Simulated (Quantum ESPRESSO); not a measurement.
# Band-structure run, with input and output: Tb (part 1 of 3)

- system: Tb (P6₃/mmc, 2 atoms in the cell)
- method: Kohn-Sham DFT of a periodic cell, PBEsol, SSSP 1.3 efficiency PBE, spin-polarised (Quantum ESPRESSO 7.5)

The structure derives from an entry of the Crystallography Open Database.

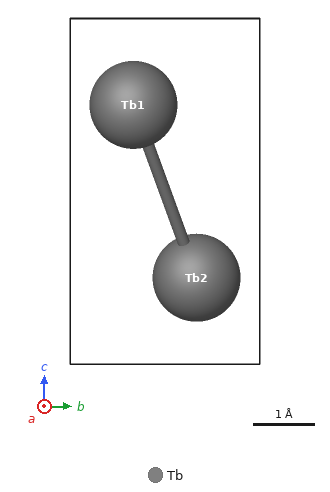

Fig. 1: The structure (ball-and-stick view of the cell of the calculation, along the a axis; atoms are numbered from 1 in the order of the input). An atom can appear more than once, as a periodic image. Near neighbours in the periodic cell (some may lie outside the picture): Tb has 12 Tb at 3.53 to 3.60 Å.

Input file:
```
&CONTROL
  calculation = 'scf'
  prefix = 'pwscf'
  outdir = './tmp'
  pseudo_dir = './pseudo'
  tprnfor = .true.
  tstress = .true.
  disk_io = 'low'
/
&SYSTEM
  ibrav = 0
  celldm(1) = 8
  nat = 2
  ntyp = 1
  ecutwfc = 55
  ecutrho = 440
  nbnd = 30
  input_dft = 'pbesol'
  occupations = 'smearing'
  smearing = 'fd'
  degauss = 0.00367493
  nspin = 2
  starting_magnetization(1) = 0.3158
/
&ELECTRONS
  conv_thr = 4d-10
  electron_maxstep = 120
  mixing_beta = 0.3
/
ATOMIC_SPECIES
Tb   158.9254 Tb.paw.z_19.atompaw.wentzcovitch.v1.2.upf
CELL_PARAMETERS alat
  0.8506129718472   0.0000000000000   0.0000000000000
 -0.4253064859236   0.7366524424017   0.0000000000000
  0.0000000000000   0.0000000000000   1.3449180828962
ATOMIC_POSITIONS crystal
Tb     0.6666666667    0.3333333333    0.7500000000
Tb     0.3333333333    0.6666666667    0.2500000000
K_POINTS automatic
9 9 5 0 0 0
```

File bands.in:
```
&CONTROL
  calculation = 'bands'
  prefix = 'pwscf'
  outdir = './tmp'
  pseudo_dir = './pseudo'
  disk_io = 'low'
  verbosity = 'high'
/
&SYSTEM
  ibrav = 0
  celldm(1) = 8
  nat = 2
  ntyp = 1
  ecutwfc = 55
  ecutrho = 440
  nbnd = 30
  input_dft = 'pbesol'
  occupations = 'smearing'
  smearing = 'fd'
  degauss = 0.00367493
  nspin = 2
  starting_magnetization(1) = 0.3158
/
&ELECTRONS
  conv_thr = 1d-08
  electron_maxstep = 120
  mixing_beta = 0.3
  diago_full_acc = .true.
  startingwfc = 'random'
/
ATOMIC_SPECIES
Tb   158.9254 Tb.paw.z_19.atompaw.wentzcovitch.v1.2.upf
CELL_PARAMETERS alat
  0.8506129718472   0.0000000000000   0.0000000000000
 -0.4253064859236   0.7366524424017   0.0000000000000
  0.0000000000000   0.0000000000000   1.3449180828962
ATOMIC_POSITIONS crystal
Tb     0.6666666667    0.3333333333    0.7500000000
Tb     0.3333333333    0.6666666667    0.2500000000
K_POINTS crystal
60
 0.0000000000  0.0000000000  0.0000000000 1
 0.0714285714  0.0000000000  0.0000000000 1
 0.1428571429  0.0000000000  0.0000000000 1
 0.2142857143  0.0000000000  0.0000000000 1
 0.2857142857  0.0000000000  0.0000000000 1
 0.3571428571  0.0000000000  0.0000000000 1
 0.4285714286  0.0000000000  0.0000000000 1
 0.5000000000  0.0000000000  0.0000000000 1
 0.4583333333  0.0833333333  0.0000000000 1
 0.4166666667  0.1666666667  0.0000000000 1
 0.3750000000  0.2500000000  0.0000000000 1
 0.3333333333  0.3333333333  0.0000000000 1
 0.2962962963  0.2962962963  0.0000000000 1
 0.2592592593  0.2592592593  0.0000000000 1
 0.2222222222  0.2222222222  0.0000000000 1
 0.1851851852  0.1851851852  0.0000000000 1
 0.1481481481  0.1481481481  0.0000000000 1
 0.1111111111  0.1111111111  0.0000000000 1
 0.0740740741  0.0740740741  0.0000000000 1
 0.0370370370  0.0370370370  0.0000000000 1
 0.0000000000  0.0000000000  0.0000000000 1
 0.0000000000  0.0000000000  0.1250000000 1
 0.0000000000  0.0000000000  0.2500000000 1
 0.0000000000  0.0000000000  0.3750000000 1
 0.0000000000  0.0000000000  0.5000000000 1
 0.0625000000  0.0000000000  0.5000000000 1
 0.1250000000  0.0000000000  0.5000000000 1
 0.1875000000  0.0000000000  0.5000000000 1
 0.2500000000  0.0000000000  0.5000000000 1
 0.3125000000  0.0000000000  0.5000000000 1
 0.3750000000  0.0000000000  0.5000000000 1
 0.4375000000  0.0000000000  0.5000000000 1
 0.5000000000  0.0000000000  0.5000000000 1
 0.4666666667  0.0666666667  0.5000000000 1
 0.4333333333  0.1333333333  0.5000000000 1
 0.4000000000  0.2000000000  0.5000000000 1
 0.3666666667  0.2666666667  0.5000000000 1
 0.3333333333  0.3333333333  0.5000000000 1
 0.3030303030  0.3030303030  0.5000000000 1
 0.2727272727  0.2727272727  0.5000000000 1
 0.2424242424  0.2424242424  0.5000000000 1
 0.2121212121  0.2121212121  0.5000000000 1
 0.1818181818  0.1818181818  0.5000000000 1
 0.1515151515  0.1515151515  0.5000000000 1
 0.1212121212  0.1212121212  0.5000000000 1
 0.0909090909  0.0909090909  0.5000000000 1
 0.0606060606  0.0606060606  0.5000000000 1
 0.0303030303  0.0303030303  0.5000000000 1
 0.0000000000  0.0000000000  0.5000000000 1
 0.5000000000  0.0000000000  0.5000000000 1
 0.5000000000  0.0000000000  0.4000000000 1
 0.5000000000  0.0000000000  0.3000000000 1
 0.5000000000  0.0000000000  0.2000000000 1
 0.5000000000  0.0000000000  0.1000000000 1
 0.5000000000  0.0000000000  0.0000000000 1
 0.3333333333  0.3333333333  0.0000000000 1
 0.3333333333  0.3333333333  0.1250000000 1
 0.3333333333  0.3333333333  0.2500000000 1
 0.3333333333  0.3333333333  0.3750000000 1
 0.3333333333  0.3333333333  0.5000000000 1
```

Launch command:
```bash
OMP_NUM_THREADS=1 mpirun -n 2 pw.x -nk 2 -in pw.in > pw.out
OMP_NUM_THREADS=1 mpirun -n 2 pw.x -nk 2 -in bands.in > bands.out
```

Output:
```
This program is part of the open-source Quantum ESPRESSO suite
     for quantum simulation of materials; please cite
         "P. Giannozzi et al., J. Phys.:Condens. Matter 21 395502 (2009);
         "P. Giannozzi et al., J. Phys.:Condens. Matter 29 465901 (2017);
         "P. Giannozzi et al., J. Chem. Phys. 152 154105 (2020);
          URL
     in publications or presentations arising from this work. More details at

     file Tb.paw.z_19.atompaw.wentzcovitch.v1.2.upf: wavefunction(s)  6S 0P 5D 0D 4F 0F renormalized

     IMPORTANT: XC functional enforced from input :
     Exchange-correlation= PBESOL
                           (   1   4  10   8   0   0   0)
     Any further DFT definition will be discarded
     Please, verify this is what you really want

     Message from routine setup:
     using ibrav=0 with symmetry is DISCOURAGED, use correct ibrav instead

     K-points division:     npool     =       2
     Subspace diagonalization in iterative solution of the eigenvalue problem:
     a serial algorithm will be used

     G-vector sticks info
     --------------------
     sticks:   dense  smooth     PW     G-vecs:    dense   smooth      PW
     Sum        1405     703    211                67259    23709    3861

     Using Slab Decomposition

     bravais-lattice index     =            0
     lattice parameter (alat)  =       8.0000  a.u.
     unit-cell volume          =     431.4798 (a.u.)^3
     number of atoms/cell      =            2
     number of atomic types    =            1
     number of electrons       =        38.00
     number of Kohn-Sham states=           30
     kinetic-energy cutoff     =      55.0000  Ry
     charge density cutoff     =     440.0000  Ry
     scf convergence threshold =      4.0E-10
     mixing beta               =       0.3000
     number of iterations used =            8  plain     mixing
     Exchange-correlation= PBESOL
                           (   1   4  10   8   0   0   0)

     celldm(1)=   8.000000  celldm(2)=   0.000000  celldm(3)=   0.000000
     celldm(4)=   0.000000  celldm(5)=   0.000000  celldm(6)=   0.000000

     crystal axes: (cart. coord. in units of alat)
               a(1) = (   0.850613   0.000000   0.000000 )
               a(2) = (  -0.425306   0.736652   0.000000 )
               a(3) = (   0.000000   0.000000   1.344918 )

     reciprocal axes: (cart. coord. in units 2 pi/alat)
               b(1) = (  1.175623  0.678746 -0.000000 )
               b(2) = (  0.000000  1.357492  0.000000 )
               b(3) = (  0.000000 -0.000000  0.743540 )

     PseudoPot. # 1 for Tb read from file:
     Tb.paw.z_19.atompaw.wentzcovitch.v1.2.upf
     Pseudo is Projector augmented-wave + core cor, Zval = 19.0
     Generated using ATOMPAW code
     Shape of augmentation charge: BESSEL
     Using radial grid of 1111 points,  8 beta functions with:
                l(1) =   0
                l(2) =   0
                l(3) =   1
                l(4) =   1
                l(5) =   2
                l(6) =   2
                l(7) =   3
                l(8) =   3
     Q(r) pseudized with 0 coefficients

     atomic species   valence    mass     pseudopotential
     Tb               19.00   158.92540     Tb( 1.00)

     Starting magnetic structure
     atomic species   magnetization
     Tb              0.316

     24 Sym. Ops., with inversion, found (12 have fractional translation)

   Cartesian axes

     site n.     atom                  positions (alat units)
         1        Tb     tau(   1) = (   0.4253065   0.2455508   1.0086886  )
         2        Tb     tau(   2) = (  -0.0000000   0.4911016   0.3362295  )

     number of k points=    36  Fermi-Dirac smearing, width (Ry)=  0.0037
                       cart. coord. in units 2pi/alat
        k(    1) = (   0.0000000   0.0000000   0.0000000), wk =   0.0024691
        k(    2) = (   0.0000000   0.0000000   0.1487079), wk =   0.0049383
        k(    3) = (   0.0000000   0.0000000   0.2974159), wk =   0.0049383
        k(    4) = (   0.0000000   0.1508325   0.0000000), wk =   0.0148148
        k(    5) = (   0.0000000   0.1508325   0.1487079), wk =   0.0296296
        k(    6) = (   0.0000000   0.1508325   0.2974159), wk =   0.0296296
        k(    7) = (   0.0000000   0.3016650   0.0000000), wk =   0.0148148
        k(    8) = (   0.0000000   0.3016650   0.1487079), wk =   0.0296296
        k(    9) = (   0.0000000   0.3016650   0.2974159), wk =   0.0296296
        k(   10) = (   0.0000000   0.4524974   0.0000000), wk =   0.0148148
        k(   11) = (   0.0000000   0.4524974   0.1487079), wk =   0.0296296
        k(   12) = (   0.0000000   0.4524974   0.2974159), wk =   0.0296296
        k(   13) = (   0.0000000   0.6033299   0.0000000), wk =   0.0148148
        k(   14) = (   0.0000000   0.6033299   0.1487079), wk =   0.0296296
        k(   15) = (   0.0000000   0.6033299   0.2974159), wk =   0.0296296
        k(   16) = (   0.1306248   0.2262487   0.0000000), wk =   0.0148148
        k(   17) = (   0.1306248   0.2262487   0.1487079), wk =   0.0296296
        k(   18) = (   0.1306248   0.2262487   0.2974159), wk =   0.0296296
        k(   19) = (   0.1306248   0.3770812   0.0000000), wk =   0.0296296
        k(   20) = (   0.1306248   0.3770812   0.1487079), wk =   0.0592593
        k(   21) = (   0.1306248   0.3770812   0.2974159), wk =   0.0592593
        k(   22) = (   0.1306248   0.5279137   0.0000000), wk =   0.0296296
        k(   23) = (   0.1306248   0.5279137   0.1487079), wk =   0.0592593
        k(   24) = (   0.1306248   0.5279137   0.2974159), wk =   0.0592593
        k(   25) = (   0.1306248   0.6787461   0.0000000), wk =   0.0148148
        k(   26) = (   0.1306248   0.6787461   0.1487079), wk =   0.0296296
        k(   27) = (   0.1306248   0.6787461   0.2974159), wk =   0.0296296
        k(   28) = (   0.2612495   0.4524974   0.0000000), wk =   0.0148148
        k(   29) = (   0.2612495   0.4524974   0.1487079), wk =   0.0296296
        k(   30) = (   0.2612495   0.4524974   0.2974159), wk =   0.0296296
        k(   31) = (   0.2612495   0.6033299   0.0000000), wk =   0.0296296
        k(   32) = (   0.2612495   0.6033299   0.1487079), wk =   0.0592593
        k(   33) = (   0.2612495   0.6033299   0.2974159), wk =   0.0592593
        k(   34) = (   0.3918743   0.6787461   0.0000000), wk =   0.0049383
        k(   35) = (   0.3918743   0.6787461   0.1487079), wk =   0.0098765
        k(   36) = (   0.3918743   0.6787461   0.2974159), wk =   0.0098765

     Dense  grid:    67259 G-vectors     FFT dimensions: (  45,  45,  72)

     Smooth grid:    23709 G-vectors     FFT dimensions: (  36,  36,  54)

     Generating pointlists ...
     new r_m :   0.3435 (alat units)  2.7479 (a.u.) for type    1

     Initial potential from superposition of free atoms

     starting charge      37.9912, renormalised to      38.0000
     Starting wfcs are   64 randomized atomic wfcs
     Checking if some PAW data can be deallocated...

     Self-consistent Calculation

     iteration #  1     ecut=    55.00 Ry     beta= 0.30
     Davidson diagonalization with overlap
     ethr =  1.00E-02,  avg # of iterations =  2.3

     total energy              =   -1440.55267048 Ry
     estimated scf accuracy    <       1.96786169 Ry

     total magnetization       =     9.89 Bohr mag/cell
     absolute magnetization    =     9.89 Bohr mag/cell

     iteration #  2     ecut=    55.00 Ry     beta= 0.30
     Davidson diagonalization with overlap
     ethr =  5.18E-03,  avg # of iterations =  4.3

     total energy              =   -1440.23243837 Ry
     estimated scf accuracy    <      17.86619578 Ry

     total magnetization       =    10.05 Bohr mag/cell
     absolute magnetization    =    10.05 Bohr mag/cell

     iteration #  3     ecut=    55.00 Ry     beta= 0.30
     Davidson diagonalization with overlap
     ethr =  5.18E-03,  avg # of iterations =  2.3

     total energy              =   -1441.85443157 Ry
     estimated scf accuracy    <       0.91399737 Ry

     total magnetization       =    13.92 Bohr mag/cell
     absolute magnetization    =    13.92 Bohr mag/cell

     iteration #  4     ecut=    55.00 Ry     beta= 0.30
     Davidson diagonalization with overlap
     ethr =  2.41E-03,  avg # of iterations =  1.4

     total energy              =   -1441.78756174 Ry
     estimated scf accuracy    <       1.13383468 Ry

     total magnetization       =    14.06 Bohr mag/cell
     absolute magnetization    =    14.06 Bohr mag/cell

     iteration #  5     ecut=    55.00 Ry     beta= 0.30
     Davidson diagonalization with overlap
     ethr =  2.41E-03,  avg # of iterations =  1.8

     total energy              =   -1441.93119719 Ry
     estimated scf accuracy    <       0.74389499 Ry

     total magnetization       =    10.68 Bohr mag/cell
     absolute magnetization    =    10.68 Bohr mag/cell

     iteration #  6     ecut=    55.00 Ry     beta= 0.30
     Davidson diagonalization with overlap
     ethr =  1.96E-03,  avg # of iterations =  1.2

     total energy              =   -1441.99880000 Ry
     estimated scf accuracy    <       0.01119785 Ry

     total magnetization       =    12.47 Bohr mag/cell
     absolute magnetization    =    12.47 Bohr mag/cell

     iteration #  7     ecut=    55.00 Ry     beta= 0.30
     Davidson diagonalization with overlap
     ethr =  2.95E-05,  avg # of iterations =  4.4

     total energy              =   -1442.00363866 Ry
     estimated scf accuracy    <       0.00694086 Ry

     total magnetization       =    12.31 Bohr mag/cell
     absolute magnetization    =    12.31 Bohr mag/cell

     iteration #  8     ecut=    55.00 Ry     beta= 0.30
     Davidson diagonalization with overlap
     ethr =  1.83E-05,  avg # of iterations =  1.9

     total energy              =   -1442.00399827 Ry
     estimated scf accuracy    <       0.00631866 Ry

     total magnetization       =    12.25 Bohr mag/cell
     absolute magnetization    =    12.25 Bohr mag/cell

     iteration #  9     ecut=    55.00 Ry     beta= 0.30
     Davidson diagonalization with overlap
     ethr =  1.66E-05,  avg # of iterations =  1.1

     total energy              =   -1442.00498432 Ry
     estimated scf accuracy    <       0.00137939 Ry

     total magnetization       =    12.30 Bohr mag/cell
     absolute magnetization    =    12.30 Bohr mag/cell

     iteration # 10     ecut=    55.00 Ry     beta= 0.30
     Davidson diagonalization with overlap
     ethr =  3.63E-06,  avg # of iterations =  2.2

     total energy              =   -1442.00506301 Ry
     estimated scf accuracy    <       0.00631991 Ry

     total magnetization       =    12.13 Bohr mag/cell
     absolute magnetization    =    12.13 Bohr mag/cell

     iteration # 11     ecut=    55.00 Ry     beta= 0.30
     Davidson diagonalization with overlap
     ethr =  3.63E-06,  avg # of iterations =  1.1

     total energy              =   -1442.00526670 Ry
     estimated scf accuracy    <       0.00349236 Ry

     total magnetization       =    12.16 Bohr mag/cell
     absolute magnetization    =    12.16 Bohr mag/cell

     iteration # 12     ecut=    55.00 Ry     beta= 0.30
     Davidson diagonalization with overlap
     ethr =  3.63E-06,  avg # of iterations =  1.3

     total energy              =   -1442.00493466 Ry
     estimated scf accuracy    <       0.00439070 Ry

     total magnetization       =    12.02 Bohr mag/cell
     absolute magnetization    =    12.02 Bohr mag/cell

     iteration # 13     ecut=    55.00 Ry     beta= 0.30
     Davidson diagonalization with overlap
     ethr =  3.63E-06,  avg # of iterations =  1.3

     total energy              =   -1442.00522972 Ry
     estimated scf accuracy    <       0.00005180 Ry

     total magnetization       =    12.11 Bohr mag/cell
     absolute magnetization    =    12.11 Bohr mag/cell

     iteration # 14     ecut=    55.00 Ry     beta= 0.30
     Davidson diagonalization with overlap
     ethr =  1.36E-07,  avg # of iterations =  3.0

     total energy              =   -1442.00522341 Ry
     estimated scf accuracy    <       0.00012054 Ry

     total magnetization       =    12.11 Bohr mag/cell
     absolute magnetization    =    12.11 Bohr mag/cell

     iteration # 15     ecut=    55.00 Ry     beta= 0.30
     Davidson diagonalization with overlap
     ethr =  1.36E-07,  avg # of iterations =  2.1

     total energy              =   -1442.00525154 Ry
     estimated scf accuracy    <       0.00000308 Ry

     total magnetization       =    12.11 Bohr mag/cell
     absolute magnetization    =    12.11 Bohr mag/cell
```

The PBEsol band structure behind this (2 atoms in its input) needed 6.8 min of wall time on 2 MPI ranks of Arm Neoverse V1. The host was shared, so the time is rough.
